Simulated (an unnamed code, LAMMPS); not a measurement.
**What do other settings change for glassy 60P2O5-40Li2O (mol %) (162 atoms)?**

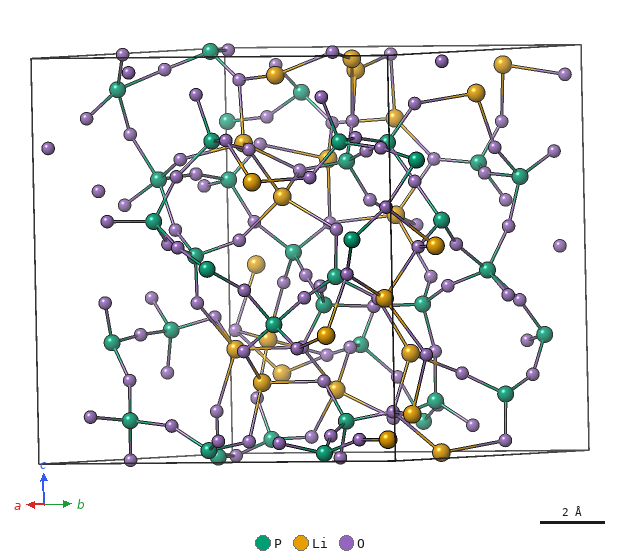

The cell (phosphorus teal, lithium orange, oxygen purple). Bonds to atoms that aren't drawn are left out. Some periodic images of atoms are drawn too.

Density of this cell: 2.37 g/cm³. The cell holds 162 atoms: 36 P, 24 Li and 102 O. Its edges and angles: a = 12.681 Å, b = 12.681 Å, c = 12.681 Å, α = 90.0°, β = 90.0°, γ = 90.0°. 162 atoms (36 P, 24 Li, 102 O) placed at random at 2.39 g/cm³, melted at 4000 K for 10 ps at fixed volume with the Morse and Coulomb pair potential with partial charges (Pedone, Malavasi, Menziani, Cormack and Segre, J. Phys. Chem. B 110, 11780 (2006)). Quenched from 4000 K to 300 K at 500 K/ps and fixed volume, held 10 ps at zero pressure, then minimised at fixed cell.

Geometry: as built.

Reference run: Kohn-Sham DFT, PBE, PAW (set soft_2), plane waves (unnamed code), cutoff 420 eV, Γ point, fixed occupations.

| Property | Result |
| --- | --- |
| r.m.s. force component | 1.186 eV/Å |
| pressure | 2.062 GPa |
| gap (highest filled to lowest empty level) | 1.406 eV |
| SCF cycles | 10 |
| time | 75 s on 4 threads of Arm Neoverse V1, shared host |

**Question.** The same geometry is run again with each of these changes. How far do the results move, and how long does each run take?
- cutoff 500 eV
- r2SCAN+rVV10 (500 eV)
- functional r2SCAN (500 eV)
- support functions medium
- functional PBEsol
- cutoff 300 eV

Differences are against the plane-wave reference (Kohn-Sham DFT, PBE, PAW (set soft_2), plane waves), whose r.m.s. force component is 1.19 eV/Å. Energies are set beside the reference only for runs with its functional, potentials and electron count. The program adds a Pulay correction for the finite basis to its stress, so pressure follows the cutoff otherwise than in a code without one. Times are for 4 threads of Arm Neoverse V1, shared host. The reference's time includes ELF and grids, which some other runs skip.

```tsv
run	Δ force, r.m.s. (meV/Å)	share of r.m.s. force (%)	Δ energy (meV/atom)	Δ pressure (GPa)	Δ gap (eV)	cycles	time	host memory (GiB)
reference	-	-	-	-	-	10	75 s	3.2
cutoff 500 eV	1.13	0.0949	-3.35	0.0229	0.001	10	88 s	4.0
r2SCAN+rVV10 (500 eV)	224	18.9	-	-5.77	0.678	10	5.5 min	7.5
functional r2SCAN (500 eV)	242	20.4	-	-5.15	0.669	10	3.3 min	6.1
support functions medium	0.813	0.0685	-5.03	0.0182	-9.0e-4	14	4.2 min	4.6
functional PBEsol	94.2	7.94	-	-2.72	0.0066	11	72 s	3.2
cutoff 300 eV	56.1	4.73	303	0.693	-0.0245	11	48 s	2.1
```

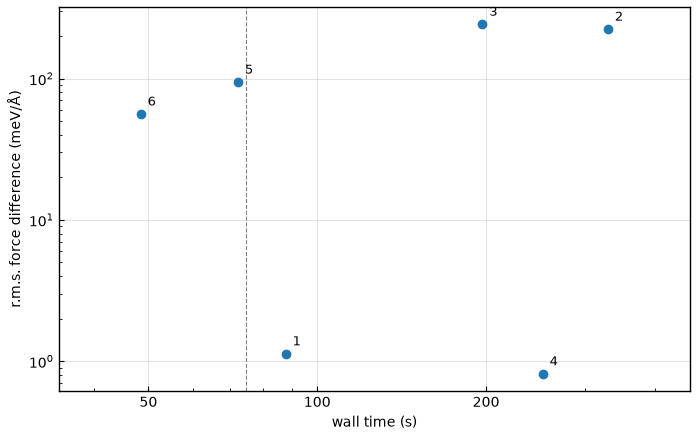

Force difference from the reference against wall time; the dashed line marks the reference's time. Points: 1 cutoff 500 eV; 2 r2SCAN+rVV10 (500 eV); 3 functional r2SCAN (500 eV); 4 support functions medium; 5 functional PBEsol; 6 cutoff 300 eV.

Among the changes of functional, dispersion, potentials or spin set against this reference, functional r2SCAN (500 eV) moves the forces most, by 242 meV/Å r.m.s. (20 %). Among numerical settings the force difference runs from 0.81 meV/Å (support functions medium) to 56 meV/Å (cutoff 300 eV). At 162 atoms the run with support functions medium takes roughly 3.4 times the time of plane waves (whose run also made extra analyses, so the like-for-like ratio is larger), in 14 SCF cycles against 10. In energy the support functions at preset levels lie below plane waves at 420 eV. Their grid holds more waves than that cutoff, so part of the difference is likely the reference's own basis error. 

[Logs are printed without paths, hosts, clocks, repeated set-up lines and the standing remarks that a program may print on its own settings, such as how far it seeks lower states.]

[Hosts, paths, dates, database ids (printed as entryN), source tags and the programs' standing remarks are cut or masked in the printed files.]
